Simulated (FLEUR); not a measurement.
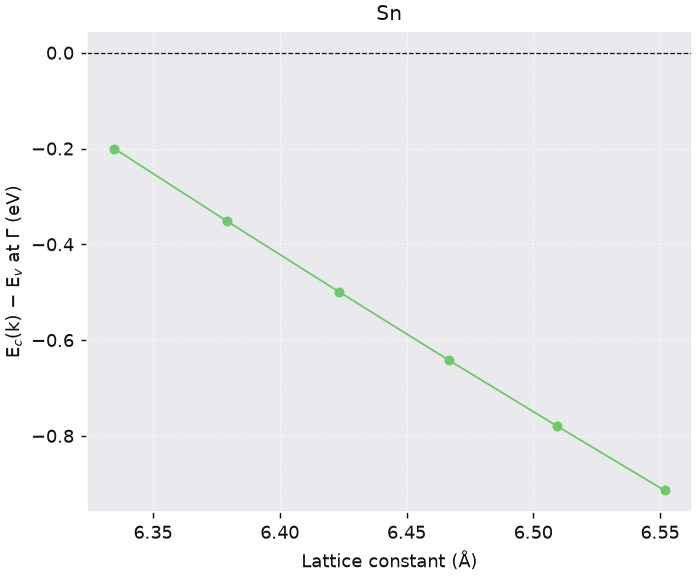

Lowest conduction level at Γ, counted from the valence-band top at Γ. A negative value at Γ means that the s-like level, then filled, lies under the p-like triplet: the bands are inverted and there is no gap.

System: diamond-type Sn, space group Fd-3m (No. 227), 2 atoms in the primitive cell. The cell is scaled uniformly. Method: PBE, all-electron, no spin polarisation, no spin-orbit coupling, 7×7×7 k mesh, Fermi-Dirac smearing of 0.05 eV (FLEUR).

> How does this level move from a = 6.335 Å to a = 6.552 Å?

Γ falls by 0.71 eV.

> What is the deformation potential dE/d ln V?

A straight line against ln V has a slope of −7.1 eV at Γ.

The values:
```csv
cell,Γ (eV)
a = 6.335 Å,−0.20
a = 6.379 Å,−0.35
a = 6.423 Å,−0.50
a = 6.467 Å,−0.64
a = 6.510 Å,−0.78
a = 6.552 Å,−0.91
```

Spin-orbit coupling is left out, which matters for Sn. This isn't the form of Sn at room conditions, which is tetragonal (white tin).

Wall time of the runs with 2 atoms in the input: PBE equation of state (5 runs), 11 to 12 s each; PBE single point, 18 s. They ran on one thread of AMD EPYC 9R45 (Zen 5). Launch command: `inpgen -f crystal.txt -profile fastHighL; fleur_MPI`. This isn't a like-for-like benchmark. The hosts were shared, so the times are rough.
